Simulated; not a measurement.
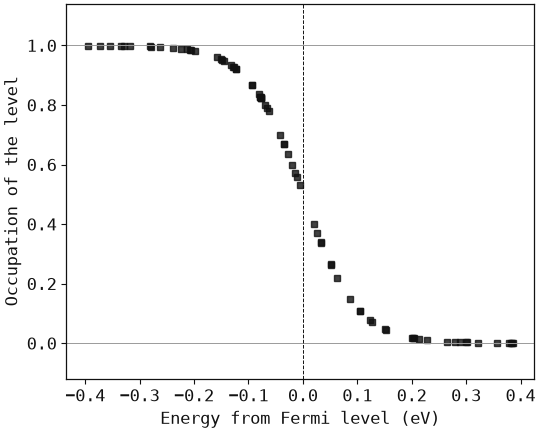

Occupations of the one-electron levels of the k mesh against their energy, from a run on TcRu, space group P-6m2 (No. 187), 2 atoms in the cell, with the program.

Name the smearing function and its width.

Fermi-Dirac smearing with a width of 0.05 eV. The occupations stay between 0 and 1 and have long exponential tails; the slope at the Fermi level is 1/(4 × width).

Timing: the run behind this (2 atoms in its input) took 14 s (wall time) on one thread of Arm Neoverse N1. The host was shared with other jobs. The program was a development build.
